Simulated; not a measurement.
# Single-point calculation of In$_{2}$O$_{3}$

System: In$_{2}$O$_{3}$ (R-3c, 10 atoms in the cell).
Method: DFT, PBEsol, plane waves, PAW, no spin polarisation.

The structure derives from an entry of the Crystallography Open Database. Figures and captions count atoms from 1; the log counts them from 0 in places.

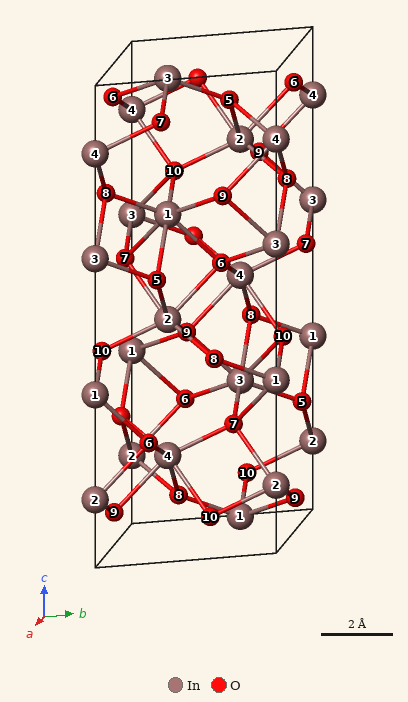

**Figure 1.** The structure (ball-and-stick view of the cell 3 times as large as that of the calculation, set on its symmetry axes, seen slightly off an axis; atoms are numbered from 1 in the order of the input).

Input file:
```yaml
crystal:
  lattice:
    - [2.715155866, 1.5675959701, 4.6934699981]
    - [-2.715155866, 1.5675959701, 4.6934699981]
    - [0.0, -3.1351919403, 4.6934699981]
  atoms:
    - { symbol: In, position: [0.3588628847, 0.3588628847, 0.3588628847] }
    - { symbol: In, position: [0.1411371153, 0.1411371153, 0.1411371153] }
    - { symbol: In, position: [0.6411371153, 0.6411371153, 0.6411371153] }
    - { symbol: In, position: [0.8588628847, 0.8588628847, 0.8588628847] }
    - { symbol: O, position: [0.5453679496, 0.9546320504, 0.25] }
    - { symbol: O, position: [0.25, 0.5453679496, 0.9546320504] }
    - { symbol: O, position: [0.9546320504, 0.25, 0.5453679496] }
    - { symbol: O, position: [0.4546320504, 0.0453679496, 0.75] }
    - { symbol: O, position: [0.75, 0.4546320504, 0.0453679496] }
    - { symbol: O, position: [0.0453679496, 0.75, 0.4546320504] }
basis:
  ecutwfc: 500
  xc_grid: 2
kpoints:
  mp_grid: { grid: [6, 6, 6] }
hamiltonian:
  xc: pbesol
scf:
  occupations: { method: gaussian, width: 0.02 }
output:
  forces: true
  eigenvalues: true
  stress: true
```

Machine: 2 threads of Arm Neoverse V2, 24 GiB of memory available, shared host.

Run as:
```bash
dft run input.yaml --threads 2 --pin off --max-ram 5120MiB --backend cpu --events-out ev --progress --plain --runs-dir out
```

The program's output:
```
Engine: dft, aarch64-unknown-linux-gnu
Pseudopotentials: kind: paw
Pseudopotential: In, paw, valence charge 13, recommended cutoff 420 eV (normal), In.paw
Pseudopotential: O, paw, valence charge 6, recommended cutoff 420 eV (normal), O.paw
Functional definition: PBEsol
  exchange = pbesol_x
  correlation = pbesol_c
Crystal: 10 atoms, lattice volume = 119.860 Å³
Basis set: ecut = 500 eV, 3065 PW (Γ), exchange–correlation on 90×90×90 points (8 copies of the dense FFT grid, shifted against one another)
Bands: 54, of which v1, the nominal top of the filled ones, is band 44 counted from 1 (43 counted from 0)
Symmetry: 12 space group operations
Space group: R-3c (ITA 167), of the structure as read, at distance tolerance 4.9e-5 Å
k-points: 32 of 216
Non-local potential: In, projectors of the file, l = 0: 2, l = 1: 2, l = 2: 2, l = 3: 2
Non-local potential: O, projectors of the file, l = 0: 2, l = 1: 2, l = 2: 1
PAW form: soft (Blöchl's): semilocal exchange-correlation on the pseudo side does not see the compensation charge
PAW frozen core: In, regenerated for the run's functional, and the local potential with it (the file was generated under x = pbe(κ = 0.804, μ = 0.2195149727645171), c = pbe(β = 0.06672455060314922))
PAW frozen core: O, regenerated for the run's functional, and the local potential with it (the file was generated under x = pbe(κ = 0.804, μ = 0.2195149727645171), c = pbe(β = 0.06672455060314922))
PAW one-centre angular grid: In, 590 points (default); XC on 64 Gauss nodes
PAW one-centre angular grid: O, 110 points (default); XC on 64 Gauss nodes
Initial density: superposition of atomic densities (neutral atoms: chi_scale 0, normalization atom), corrected by the library's trained network
Initial wavefunctions: pseudopotential atomic-orbital guess
Functional: x = pbesol(κ = 0.804, μ = 0.12345679012345678), c = pbesol(β = 0.046)
SCF iter   1: F=—  HF=-25467.444955 eV  |F-HF|=—  |Δ(HF+E_count)|=         —  Δρ=1.64e-2  dr2=2.60e-1  ethr=1.77e-3  ⟨swp⟩=6.4  Hψ=7464  notcnv=0  defer=3
preconditioner: auto → Resta (q_TF=auto, 2.591 Å⁻¹)  ε∞=4.7  [insulator: Δε(μ)=1.346 eV  Ē_g=16.537 eV  σ=0.020 eV  W_gap=1.00  n_scr=26 (ndim 8)  ℏωp=31.8 eV  f_vac=0.012  D(μ)=0.00/eV (n_scr^D=0)  ε∞_Penn≈4.7]
SCF iter   2: F=—  HF=-25467.373390 eV  |F-HF|=—  |Δ(HF+E_count)|=   7.16e-2  Δρ=3.09e-3  dr2=5.14e-3  ethr=2.95e-4  ⟨swp⟩=2.0  Hψ=2626  notcnv=0  defer=158
SCF iter   3: F=—  HF=-25467.372114 eV  |F-HF|=—  |Δ(HF+E_count)|=   1.28e-3  Δρ=1.30e-3  dr2=1.20e-3  ethr=5.84e-6  ⟨swp⟩=2.0  Hψ=2948  notcnv=0  defer=94
automatic band count: iteration 3 solves 52 bands in place of 54: the levels show a gap, and the empty bands left out lie too high to hold charge; the band table lists the bands solved (type scf.n_extra_bands for more)
SCF iter   4: F=—  HF=-25467.371970 eV  |F-HF|=—  |Δ(HF+E_count)|=   1.44e-4  Δρ=3.78e-4  dr2=1.26e-4  ethr=1.36e-6  ⟨swp⟩=2.0  Hψ=2278  notcnv=0  defer=94
SCF iter   5: F=—  HF=-25467.371981 eV  |F-HF|=—  |Δ(HF+E_count)|=   1.09e-5  Δρ=5.52e-5  dr2=4.63e-6  ethr=1.43e-7  ⟨swp⟩=2.0  Hψ=2770  notcnv=0  defer=94
SCF iter   6: F=—  HF=-25467.372053 eV  |F-HF|=—  |Δ(HF+E_count)|=   7.19e-5  Δρ=7.01e-6  dr2=8.30e-8  ethr=1.14e-10  ⟨swp⟩=8.8  Hψ=7747  notcnv=0
SCF iter   7: F=-25467.372053 eV  HF=-25467.372053 eV  |F-HF|=1.96e-9  |Δ(HF+E_count)|=   5.37e-8  Δρ=1.64e-6  dr2=4.88e-9  ethr=9.43e-11  ⟨swp⟩=2.2  Hψ=5382  notcnv=0
SCF 1 converged in 7 iterations: F = -25467.372053 eV  dr2 = 4.88e-9
  greatest PAW one-centre occupation: 0.991 electrons in one spin orbital (limit 2), on the In atom at site 3 (counted from 0), in its partial waves of l = 2
SCF converged after 7 iterations
Free energy (F): -25467.372053 eV
Harris-Foulkes:  -25467.372053 eV  (|F-HF|=1.96e-9)
Internal energy: -25467.372053 eV  (E = F + TS)
E sigma→0 (E₀):  -25467.372053 eV
Fermi energy:    10.414492 eV
--- Per-component energies (eV) ---
  E_band       = 97.352740
  E_kinetic    = 2041.744363
  E_local      = -5665.022281  (includes V_loc(G=0)·N_el)
  E_nonlocal   = 1783.336023
  E_hartree    = 2179.648588
  E_xc         = -1288.131962
  E_vxc        = -958.417100  (∫ρ·V_xc dr)
  E_paw        = -17276.164932  (= ΣΔE_a)
  E_vpaw       = -1463.593428  (= ΣTr[D̂ρ^β])
  E_aug_tail   = 0.006206  (compensation charges beyond the density's cutoff)
  E_ewald      = -7243.943395
  E_core_change = 1.155337  (= ΣΔE_core)
  E_smearing   = -0.000000  (= −TS)
  E_closure    = 0.000000  (closes the sum)
  Σ components = -25467.372053   (vs F -25467.372053, Δ=0.00e0)
--- Forces (eV/Å), atoms counted from 1 ---
  atom   1  In     0.00000000    -0.00000000     0.04028996
  atom   2  In     0.00000000     0.00000000    -0.04028996
  atom   3  In    -0.00000000     0.00000000    -0.04028996
  atom   4  In    -0.00000000    -0.00000000     0.04028996
  atom   5  O     -0.03752847     0.00000000    -0.00000000
  atom   6  O      0.01876423    -0.03250061    -0.00000000
  atom   7  O      0.01876423     0.03250061     0.00000000
  atom   8  O      0.03752847    -0.00000000     0.00000000
  atom   9  O     -0.01876423     0.03250061     0.00000000
  atom  10  O     -0.01876423    -0.03250061    -0.00000000
  max |Σ_I F_I| component: 2.08e-17 eV/Å
--- Stress (GPa, compression-positive) ---
       11.670256       0.000000      -0.000000
        0.000000      11.670256       0.000000
       -0.000000       0.000000      11.400095
  P = ⅓ Tr σ = 11.5802 GPa (115.802 kbar)
--- Band table (eV; the first three rows and the last of 32) ---
  k-point 0: bands = ["-8.2924", "-7.2563", "-7.2563", "-7.0271", "-7.0271", "-6.8979", "-2.6300", "-2.6300", "-2.4372", "-2.4298", "-2.4298", "-2.2973", "-2.2582", "-2.2582", "-2.1993", "-2.1993", "-2.1306", "-2.1306", "-1.9818", "-1.9818", "-1.9808", "-1.9735", "-1.6498", "-1.6498", "-0.8602", "-0.8602", "3.7906", "4.0063", "5.3105", "5.3105", "6.0939", "6.5057", "6.7618", "6.7618", "6.8501", "8.8371", "8.8371", "9.1666", "9.2428", "9.2428", "9.3731", "9.3731", "9.6409", "9.6409", "11.1599", "15.2433", "16.3349", "17.0250", "19.2474", "19.3298", "19.3298", "19.4526"]
  k-point 1: bands = ["-8.2051", "-7.2472", "-7.2385", "-7.1036", "-7.0446", "-6.9316", "-2.6117", "-2.5934", "-2.4642", "-2.4503", "-2.4102", "-2.3057", "-2.2397", "-2.2358", "-2.2247", "-2.2083", "-2.1461", "-2.1324", "-2.0186", "-1.9882", "-1.9808", "-1.8784", "-1.6787", "-1.6275", "-0.9969", "-0.9008", "3.9038", "4.0153", "5.0060", "5.7065", "5.8738", "6.5534", "6.9769", "7.2157", "7.3588", "8.0528", "8.6580", "8.7345", "9.1612", "9.1628", "9.4127", "9.4367", "9.4809", "9.6007", "12.0231", "15.6006", "16.1880", "16.7538", "18.2611", "18.5522", "19.5078", "19.6118"]
  k-point 2: bands = ["-7.9671", "-7.3309", "-7.2111", "-7.1866", "-7.0919", "-7.0095", "-2.5836", "-2.5300", "-2.4718", "-2.4495", "-2.3839", "-2.3289", "-2.2891", "-2.2631", "-2.2103", "-2.1979", "-2.1492", "-2.1222", "-2.0656", "-1.9932", "-1.9774", "-1.8092", "-1.6350", "-1.5728", "-1.2533", "-1.0493", "4.1018", "4.3558", "4.5760", "5.8011", "6.2784", "6.8307", "6.9622", "7.4329", "7.8090", "7.9824", "8.2263", "8.3713", "8.9600", "9.0143", "9.0471", "9.1280", "9.5169", "9.6686", "13.4731", "15.9110", "15.9596", "16.1167", "17.6483", "18.1839", "19.2457", "19.7151"]
  k-point 31: bands = ["-7.6435", "-7.6435", "-7.1436", "-7.1436", "-7.1436", "-7.1436", "-2.5044", "-2.5044", "-2.4861", "-2.4861", "-2.4861", "-2.4861", "-2.2816", "-2.2816", "-2.2816", "-2.2816", "-2.0079", "-2.0079", "-2.0079", "-2.0079", "-1.8663", "-1.8663", "-1.3613", "-1.3613", "-1.3613", "-1.3613", "4.3253", "4.3253", "5.9555", "5.9555", "6.5282", "6.5282", "6.5282", "6.5282", "7.4574", "7.4574", "8.4740", "8.4740", "8.4740", "8.4740", "9.4491", "9.4491", "9.4491", "9.4491", "14.3053", "14.3053", "17.2617", "17.2617", "18.0194", "18.0194", "19.6284", "19.6284"]
```

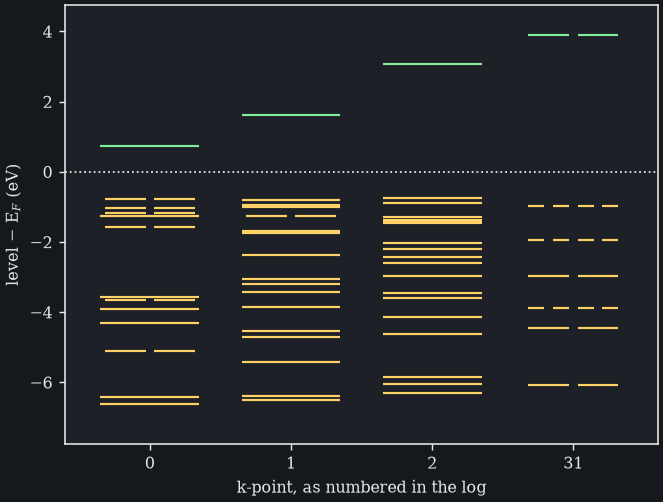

**Figure 2.** Kohn–Sham levels near the Fermi level (dotted) at the few k-points that the log prints; levels within 0.02 eV of each other stand side by side. Among these points the highest filled and lowest empty levels are 1.49 eV apart, which is the gap on the mesh.

Key numbers:

```csv
quantity,value
outcome,converged
space group (tolerance 0.01 Å),R-3c (167)
electrons treated,88
free energy,−25467.3721 eV
Fermi energy,10.414 eV
gap on the k-point mesh,1.49 eV
pressure,11.58 GPa
largest force (length of the vector),0.040 eV/Å
wall time,7.9 s (CPU time 16 s)
peak memory,0.55 GiB
```

Notes:

Settings chosen away from the usual ones: hamiltonian.xc set to pbesol (from r2scan); basis.xc_grid set to 2. The cell is under a pressure of 11.6 GPa at this level, so it is not at its equilibrium volume.
